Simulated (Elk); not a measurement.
# Ag3SI (Pm-3m): optical spectra by all-electron TDDFT kernels and BSE

Wanted: ε₂ and ε(0) of Ag3SI (Pm-3m) at five levels, with cost.

Calculated with Elk 11.2.3 (patched build); PBEsol with a scissors shift, linear response and BSE, all-electron APW+lo.

## 1. The starting structure

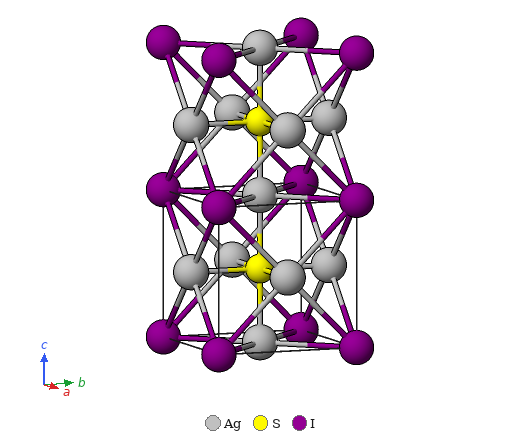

The cell as given, slightly off an axis (silver light grey, sulfur yellow, iodine purple). 1×1×2 cells are drawn. Some periodic images of atoms are drawn too.

As a file:

```cif
data_structure
_symmetry_space_group_name_H-M 'P 1'
_symmetry_Int_Tables_number 1
_cell_length_a 4.8900
_cell_length_b 4.8900
_cell_length_c 4.8900
_cell_angle_alpha 90.000
_cell_angle_beta 90.000
_cell_angle_gamma 90.000
_cell_volume 116.93
loop_
_atom_site_label
_atom_site_type_symbol
_atom_site_fract_x
_atom_site_fract_y
_atom_site_fract_z
_atom_site_occupancy
Ag1 Ag 0.50000 0.50000 0.00000 1
Ag2 Ag 0.00000 0.50000 0.50000 1
Ag3 Ag 0.50000 0.00000 0.50000 1
S4 S 0.50000 0.50000 0.50000 1
I5 I 0.00000 0.00000 0.00000 1
```

The cell and positions come from the Crystallography Open Database and are kept as given unless a step says otherwise. Spin-orbit coupling is left out unless a step names it.

## 2. Ground state

Input file elk.in:

```
tasks
  0

xctype
  22

rgkmax
  8.5

gmaxvr
  18.0

lmaxapw
  10

lmaxo
  8

nxlo
  2

lorbcnd
  .true.

autolinengy
  .true.

tshift
  .false.

ngridk
  4 4 4

swidth
  0.0005

maxscl
  80

sppath
  './'

avec
  9.2407607494 0.0000000000 0.0000000000
  0.0000000000 9.2407607494 0.0000000000
  0.0000000000 0.0000000000 9.2407607494

atoms
  3
  'Ag.in'
  3
  0.5000000000 0.5000000000 0.0000000000
  0.0000000000 0.5000000000 0.5000000000
  0.5000000000 0.0000000000 0.5000000000
  'S.in'
  1
  0.5000000000 0.5000000000 0.5000000000
  'I.in'
  1
  0.0000000000 0.0000000000 0.0000000000
```

Command:

```sh
$ OMP_NUM_THREADS=8 elk > log
```

Numbers of over 12 decimals in the logs are rounded to 6 here.

What it wrote:

```text
┌─────────────────────────┐
│ Elk code version 11.2.3 │
└─────────────────────────┘

All units are atomic (Hartree, Bohr, etc.)

┌─────────────────────────────────────────────────┐
│ Ground-state run starting from atomic densities │
└─────────────────────────────────────────────────┘

Lattice vectors :
   9.240760749       0.000000000       0.000000000
   0.000000000       9.240760749       0.000000000
   0.000000000       0.000000000       9.240760749

Reciprocal lattice vectors :
  0.6799424287       0.000000000       0.000000000
   0.000000000      0.6799424287       0.000000000
   0.000000000       0.000000000      0.6799424287

Unit cell volume      :    789.0838929
Brillouin zone volume :   0.3143521439

Muffin-tin inner radius fraction :   0.1000000000E-01

Nuclei treated as point charges

Species : 1 (Ag)
 parameters loaded from : Ag.in
 name : silver
 nuclear charge    :   -47.00000000
 electronic charge :    47.00000000
 atomic mass :    196631.6998
 muffin-tin radius :    2.475622703
 number of radial points in muffin-tin :   1193
 inner part over the whole radius :   0.9877081566E-02
 number on inner part of muffin-tin    :    848
 approximate nuclear radius :   0.8648227117E-04
 number of mesh points to nuclear radius :    426
 atomic positions (lattice), magnetic fields (Cartesian) :
  1 :   0.50000000  0.50000000  0.00000000    0.00000000  0.00000000  0.00000000
  2 :   0.00000000  0.50000000  0.50000000    0.00000000  0.00000000  0.00000000
  3 :   0.50000000  0.00000000  0.50000000    0.00000000  0.00000000  0.00000000

Species : 2 (S)
 parameters loaded from : S.in
 name : sulphur
 nuclear charge    :   -16.00000000
 electronic charge :    16.00000000
 atomic mass :    58450.91931
 muffin-tin radius :    2.094757672
 number of radial points in muffin-tin :    793
 inner part over the whole radius :   0.9846541177E-02
 number on inner part of muffin-tin    :    553
 approximate nuclear radius :   0.6195814986E-04
 number of mesh points to nuclear radius :    251
 atomic positions (lattice), magnetic fields (Cartesian) :
  1 :   0.50000000  0.50000000  0.50000000    0.00000000  0.00000000  0.00000000

Species : 3 (I)
 parameters loaded from : I.in
 name : iodine
 nuclear charge    :   -53.00000000
 electronic charge :    53.00000000
 atomic mass :    231332.6972
 muffin-tin radius :    2.600000000
 number of radial points in muffin-tin :   1193
 inner part over the whole radius :   0.9964907323E-02
 number on inner part of muffin-tin    :    851
 approximate nuclear radius :   0.9002358621E-04
 number of mesh points to nuclear radius :    431
 atomic positions (lattice), magnetic fields (Cartesian) :
  1 :   0.00000000  0.00000000  0.00000000    0.00000000  0.00000000  0.00000000

Total number of atoms per unit cell :    5
Total muffin-tin volume :    302.7863701
[...]
nuclear-nuclear             :     -2473.7749177577
 electron-nuclear            :     -52072.482644367
 Hartree                     :      7116.2746952293
 Madelung                    :     -28484.295625975
 xc potential                :     -851.61546107964
 exchange                    :     -631.47807882519
 correlation                 :     -12.496512582566
 electron entropic           :    -0.28473499529800E-10
 total energy                :     -23460.236028632

Difference between fixed linearisation and Fermi energies (dlefe) :  -0.1204779046

Density of states at Fermi energy :   0.6069352768E-05
 (states/Hartree/unit cell)

Estimated indirect band gap :   0.1773089819E-01
 from k-point 6 to k-point 1
Estimated direct band gap   :   0.2626345727E-01
 at k-point 6

Charges :
 core                        :    130.0000000
 valence                     :    80.00000000
 interstitial                :    8.158708293
 muffin-tins (core leakage)
  species : 1 (Ag)
   atom 1                    :    45.44462412     ( -0.3247601832E-06)
   atom 2                    :    45.44462412     ( -0.3247601832E-06)
   atom 3                    :    45.44462412     ( -0.3247601832E-06)
  species : 2 (S)
[...]
species : 3 (I)
[...]
total in muffin-tins        :    201.8412917
 total calculated charge     :    209.9994799
 total charge                :    210.0000000
 error                       :   0.5201202277E-03

[... loops left out ...]

┌──────────────────┐
│ Loop number : 16 │
└──────────────────┘

Energies :
 Fermi                       :     0.189625
 sum of occupied eigenvalues :     -14107.175309828
 electron kinetic            :      24622.465578569
 core electron kinetic       :      23828.332188883
 Coulomb                     :     -47437.026538138
 Coulomb potential           :     -37882.609718421
 nuclear-nuclear             :     -2473.7749177577
 electron-nuclear            :     -52095.155287999
 Hartree                     :      7131.9036676188
 Madelung                    :     -28495.721678927
 xc potential                :     -847.03116997598
 exchange                    :     -631.98779535477
 correlation                 :     -12.505608796181
 electron entropic           :    -0.11181244224865E-11
 total energy                :     -23459.054363719

Difference between fixed linearisation and Fermi energies (dlefe) :  -0.1337689394

Density of states at Fermi energy :   0.2000852618E-06
 (states/Hartree/unit cell)

Estimated indirect band gap :   0.2472802847E-01
 from k-point 6 to k-point 1
Estimated direct band gap   :   0.3281747777E-01
 at k-point 6

Charges :
 core                        :    130.0000000
 valence                     :    80.00000000
 interstitial                :    7.980209923
 muffin-tins (core leakage)
  species : 1 (Ag)
[...]
species : 2 (S)
   atom 1                    :    14.25579602     (  0.1425238957E-03)
  species : 3 (I)
   atom 1                    :    50.87971935     (  0.2009060516E-03)
 total in muffin-tins        :    202.0197901
 total calculated charge     :    209.9995039
 total charge                :    210.0000000
 error                       :   0.4961339775E-03

┌──────────────────────────────┐
│ Self-consistent loop stopped │
└──────────────────────────────┘

Warning : core states of species 2 leak from the muffin-tin :   0.1425238957E-03

Warning : core states of species 3 leak from the muffin-tin :   0.2009060516E-03

Wrote STATE.OUT
```

Wall time 33 s (8 threads of Arm Neoverse V1, shared host); peak memory 0.68 GiB.

Gap 0.67 eV, least direct gap 0.89 eV on this mesh.

## 3. TB09 potential

The TB09 potential is fitted to give wider gaps than a GGA at the cost of a density functional; the difference of the two least direct gaps sets the scissors shift.

elk.in, as its differences from that of step 2:

```diff
@@ -4,3 +4,3 @@
 xctype
-  22
+  100 208 12
 
@@ -18,9 +18,3 @@
 
-nxlo
-  2
-
 lorbcnd
-  .true.
-
-autolinengy
   .true.
@@ -37,3 +31,12 @@
 maxscl
-  80
+  35
+
+mixtype
+  3
+
+epspot
+  1.e-5
+
+epsengy
+  1.0
```

Command:

```sh
$ OMP_NUM_THREADS=8 elk > log
```

What it wrote:

```text
┌─────────────────────────┐
│ Elk code version 11.2.3 │
└─────────────────────────┘

All units are atomic (Hartree, Bohr, etc.)

┌─────────────────────────────────────────────────┐
│ Ground-state run starting from atomic densities │
└─────────────────────────────────────────────────┘

Lattice vectors :
   9.240760749       0.000000000       0.000000000
   0.000000000       9.240760749       0.000000000
   0.000000000       0.000000000       9.240760749

Reciprocal lattice vectors :
  0.6799424287       0.000000000       0.000000000
[...]
species : 3 (I)
   atom 1                    :    51.07153931     (  0.1921033121E-03)
 total in muffin-tins        :    202.5401095
 total calculated charge     :    209.9995149
 total charge                :    210.0000000
 error                       :   0.4850757454E-03

Tran-Blaha '09 constant c :    1.269911914

┌──────────────────────────────┐
│ Self-consistent loop stopped │
└──────────────────────────────┘

Warning : core states of species 2 leak from the muffin-tin :   0.1314166063E-03

Warning : core states of species 3 leak from the muffin-tin :   0.1921033121E-03

Wrote STATE.OUT
[key lines of the parts left out:]
total energy                :     -22813.281096278
```

The job ended after 2.3 min (8 threads; peak memory 1.3 GiB).

Gap 1.81 eV, least direct gap 2.15 eV on this mesh. The potential's own target was not met, but the gap had settled. The shift taken is 1.260 eV.

## 4. Shifted mesh for spectra

Spectra converge faster on a mesh shifted off the symmetry points, so the states are solved again there.

elk.in, as its differences from that of step 3:

```diff
@@ -4,3 +4,3 @@
 xctype
-  100 208 12
+  22
 
@@ -18,3 +18,9 @@
 
+nxlo
+  2
+
 lorbcnd
+  .true.
+
+autolinengy
   .true.
@@ -31,12 +37,9 @@
 maxscl
-  35
+  80
 
-mixtype
-  3
+vkloff
+  0.05 0.15 0.25
 
-epspot
-  1.e-5
-
-epsengy
-  1.0
+nempty
+  10
```

Command:

```sh
$ OMP_NUM_THREADS=8 elk > log
```

What it wrote:

```text
┌─────────────────────────┐
│ Elk code version 11.2.3 │
└─────────────────────────┘

All units are atomic (Hartree, Bohr, etc.)

┌─────────────────────────────────────────────────┐
│ Ground-state run starting from atomic densities │
└─────────────────────────────────────────────────┘

Lattice vectors :
   9.240760749       0.000000000       0.000000000
   0.000000000       9.240760749       0.000000000
   0.000000000       0.000000000       9.240760749

Reciprocal lattice vectors :
  0.6799424287       0.000000000       0.000000000
[...]
species : 2 (S)
   atom 1                    :    14.25577067     (  0.1425234603E-03)
  species : 3 (I)
   atom 1                    :    50.87908712     (  0.2008941940E-03)
 total in muffin-tins        :    202.0189140
 total calculated charge     :    209.9995179
 total charge                :    210.0000000
 error                       :   0.4821405419E-03

┌──────────────────────────────┐
│ Self-consistent loop stopped │
└──────────────────────────────┘

Warning : core states of species 2 leak from the muffin-tin :   0.1425234603E-03

Warning : core states of species 3 leak from the muffin-tin :   0.2008941940E-03

Wrote STATE.OUT
[key lines of the parts left out:]
total energy                :     -23459.054384376
```

It took 2 min on 8 threads; peak memory 0.81 GiB.

Gap 0.87 eV, least direct gap 1.03 eV on this mesh.

## 5. Independent particles

The simplest spectrum: a sum over transitions, no local fields.

elk.in, as its differences from that of step 4:

```diff
@@ -1,3 +1,4 @@
 tasks
-  0
+  120
+  121
 
@@ -33,8 +34,2 @@
 
-swidth
-  0.0005
-
-maxscl
-  80
-
 vkloff
@@ -44,2 +39,20 @@
   10
+
+swidth
+  0.00551
+
+scissor
+  0.04632
+
+gmaxrf
+  2.5
+
+wplot
+  223 100 0
+  0.0 0.4099
+
+optcomp
+  1 1
+  2 2
+  3 3
```

Command:

```sh
$ OMP_NUM_THREADS=8 elk > log
```

What it wrote:

```text
┌─────────────────────────────────┐
│ Elk code version 11.2.3 started │
└─────────────────────────────────┘

Info(readinput): the functional depends on the density's gradient
 muffin-tin radial points multiplied by    2.00000
 (not where nrmtscf is given)

┌────────────────────┐
│ Current task : 120 │
└────────────────────┘
Info(checkmt): changed muffin-tin radius of species 1 (Ag) from   2.6000 to   2.4756
Info(checkmt): changed muffin-tin radius of species 2 (S) from   2.2000 to   2.0948

Info(genpmat): 1 of 64 k-points
Info(genpmat): 2 of 64 k-points
[... further progress lines ...]

Info(writepmat):
 momentum matrix elements written to file PMAT.OUT

┌────────────────────┐
│ Current task : 121 │
└────────────────────┘
Info(dielectric): 1 of 64 k-points
Info(dielectric): 4 of 64 k-points
[... further progress lines ...]

Info(dielectric):
 dielectric tensor written to EPSILON_ij.OUT
 optical conductivity written to SIGMA_ij.OUT
 for components
  i = 1, j = 1
  i = 2, j = 2
  i = 3, j = 3

┌──────────────────┐
│ Elk code stopped │
└──────────────────┘
```

It took 6.4 s on 8 threads; peak memory 0.54 GiB; 39 s of CPU time.

ε(0) = 7.29, tallest peak 13.1 at 5.00 eV.

## 6. RPA with local fields

Local fields come in through the Hartree kernel.

elk.in, as its differences from that of step 5:

```diff
@@ -1,4 +1,3 @@
 tasks
-  120
-  121
+  320
 
@@ -47,3 +46,3 @@
 gmaxrf
-  2.5
+  1.5
 
@@ -57,2 +56,5 @@
   3 3
+
+fxctype
+  1
```

Command:

```sh
$ OMP_NUM_THREADS=8 elk > log
```

What it wrote:

```text
┌─────────────────────────────────┐
│ Elk code version 11.2.3 started │
└─────────────────────────────────┘

Info(readinput): the functional depends on the density's gradient
 muffin-tin radial points multiplied by    2.00000
 (not where nrmtscf is given)

┌────────────────────┐
│ Current task : 320 │
└────────────────────┘
Info(checkmt): changed muffin-tin radius of species 1 (Ag) from   2.6000 to   2.4756
Info(checkmt): changed muffin-tin radius of species 2 (S) from   2.2000 to   2.0948
Info(tddftlr): 1 of 64 k-points
Info(tddftlr): 6 of 64 k-points
[... further progress lines ...]

Info(tddftlr):
 Dielectric tensor written to EPSILON_TDDFT_ij.OUT
 Inverse written to EPSINV_TDDFT_ij.OUT
 Macroscopic part written to EPSM_TDDFT_ij.OUT
 for components
  i = 1, j = 1
  i = 2, j = 2
  i = 3, j = 3

 Faraday angle parameters Δδ and Δβ written to FARADAY.OUT
 MOKE Kerr angle written to KERR_TDDFT.OUT
 Magnetic linear dichroism (MLD) spectrum written to MLD.OUT

 Note that the q-vector is zero and therefore the head of the
 tensor is a 3 × 3 matrix and the wings are 3 × ngrf matrices

┌──────────────────┐
│ Elk code stopped │
└──────────────────┘
```

It took 58 s on 8 threads; peak memory 0.61 GiB; 7.4 min of CPU time.

ε(0) = 6.84, tallest peak 12.3 at 5.00 eV.

## 7. Bootstrap kernel

The bootstrap kernel is long-ranged and tied to the screening, and can bind an exciton.

elk.in, as its differences from that of step 6:

```diff
@@ -58,3 +58,3 @@
 fxctype
-  1
+  210
```

Command:

```sh
$ OMP_NUM_THREADS=8 elk > log
```

What it wrote:

```text
┌─────────────────────────────────┐
│ Elk code version 11.2.3 started │
└─────────────────────────────────┘

Info(readinput): the functional depends on the density's gradient
 muffin-tin radial points multiplied by    2.00000
 (not where nrmtscf is given)

┌────────────────────┐
│ Current task : 320 │
└────────────────────┘
Info(checkmt): changed muffin-tin radius of species 1 (Ag) from   2.6000 to   2.4756
Info(checkmt): changed muffin-tin radius of species 2 (S) from   2.2000 to   2.0948
Info(tddftlr): 1 of 64 k-points
Info(tddftlr): 2 of 64 k-points
[... further progress lines ...]
Info(tddftlr): done 10 bootstrap iterations
 head of matrix v⁻¹⸍² f_xc v⁻¹⸍² :   0.1212528399
  multiplied by -4π gives α :   -1.523708124

Info(tddftlr):
 Dielectric tensor written to EPSILON_TDDFT_ij.OUT
 Inverse written to EPSINV_TDDFT_ij.OUT
 Macroscopic part written to EPSM_TDDFT_ij.OUT
 for components
  i = 1, j = 1
  i = 2, j = 2
  i = 3, j = 3

 Faraday angle parameters Δδ and Δβ written to FARADAY.OUT
 MOKE Kerr angle written to KERR_TDDFT.OUT
 Magnetic linear dichroism (MLD) spectrum written to MLD.OUT

 Note that the q-vector is zero and therefore the head of the
 tensor is a 3 × 3 matrix and the wings are 3 × ngrf matrices

┌──────────────────┐
│ Elk code stopped │
└──────────────────┘
```

Elapsed: 58 s, on 8 threads; peak memory 0.61 GiB.

ε(0) = 7.59, tallest peak 14.2 at 4.90 eV.

## 8. Adiabatic LDA kernel

A local kernel lacks the 1/q² term that binds excitons in a solid.

elk.in, as its differences from that of step 7:

```diff
@@ -58,3 +58,3 @@
 fxctype
-  210
+  3
```

Command:

```sh
$ OMP_NUM_THREADS=8 elk > log
```

What it wrote:

```text
┌─────────────────────────────────┐
│ Elk code version 11.2.3 started │
└─────────────────────────────────┘

Info(readinput): the functional depends on the density's gradient
 muffin-tin radial points multiplied by    2.00000
 (not where nrmtscf is given)

┌────────────────────┐
│ Current task : 320 │
└────────────────────┘
Info(checkmt): changed muffin-tin radius of species 1 (Ag) from   2.6000 to   2.4756
Info(checkmt): changed muffin-tin radius of species 2 (S) from   2.2000 to   2.0948
Info(tddftlr): 1 of 64 k-points
Info(tddftlr): 7 of 64 k-points
[... further progress lines ...]

Info(tddftlr):
 Dielectric tensor written to EPSILON_TDDFT_ij.OUT
 Inverse written to EPSINV_TDDFT_ij.OUT
 Macroscopic part written to EPSM_TDDFT_ij.OUT
 for components
  i = 1, j = 1
  i = 2, j = 2
  i = 3, j = 3

 Faraday angle parameters Δδ and Δβ written to FARADAY.OUT
 MOKE Kerr angle written to KERR_TDDFT.OUT
 Magnetic linear dichroism (MLD) spectrum written to MLD.OUT

 Note that the q-vector is zero and therefore the head of the
 tensor is a 3 × 3 matrix and the wings are 3 × ngrf matrices

┌──────────────────┐
│ Elk code stopped │
└──────────────────┘
```

Wall time 67 s (8 threads); peak memory 0.61 GiB; 7.5 min of CPU time.

ε(0) = 6.92, tallest peak 12.4 at 5.00 eV.

## 9. Inverse dielectric matrix

The static inverse dielectric matrix screens the electron-hole attraction in the next steps.

elk.in, as its differences from that of step 8:

```diff
@@ -1,3 +1,3 @@
 tasks
-  320
+  180
 
@@ -46,3 +46,3 @@
 gmaxrf
-  1.5
+  2.5
 
@@ -56,5 +56,2 @@
   3 3
-
-fxctype
-  3
```

Command:

```sh
$ OMP_NUM_THREADS=8 elk > log
```

What it wrote:

```text
┌─────────────────────────────────┐
│ Elk code version 11.2.3 started │
└─────────────────────────────────┘

Info(readinput): the functional depends on the density's gradient
 muffin-tin radial points multiplied by    2.00000
 (not where nrmtscf is given)

┌────────────────────┐
│ Current task : 180 │
└────────────────────┘
Info(checkmt): changed muffin-tin radius of species 1 (Ag) from   2.6000 to   2.4756
Info(checkmt): changed muffin-tin radius of species 2 (S) from   2.2000 to   2.0948

Info(epsinv): 1 of 10 q-points
Info(epsinv): 2 of 10 q-points
[... further progress lines ...]

Info(writeepsinv):
 inverse RPA dielectric function, ϵ⁻¹(G,G',q,w), written to EPSINV.OUT

┌──────────────────┐
│ Elk code stopped │
└──────────────────┘
```

Elapsed: 32 min, on 8 threads; peak memory 0.63 GiB; 4.3 h of CPU time.

[end of part 1 of 2]

[Paths, hosts, dates, memory and timing lines, banners, echoed tables and standing remarks are left out of the program output.]

[Logs are printed without paths, hosts, clocks, repeated set-up lines and the standing remarks that a program may print on its own settings, such as how far it seeks lower states.]

[Runs of the session that timed out or met a known fault of the program may be left out.]

[Hosts, paths, dates, database ids (printed as entryN), source tags and the programs' standing remarks are cut or masked in the printed files.]
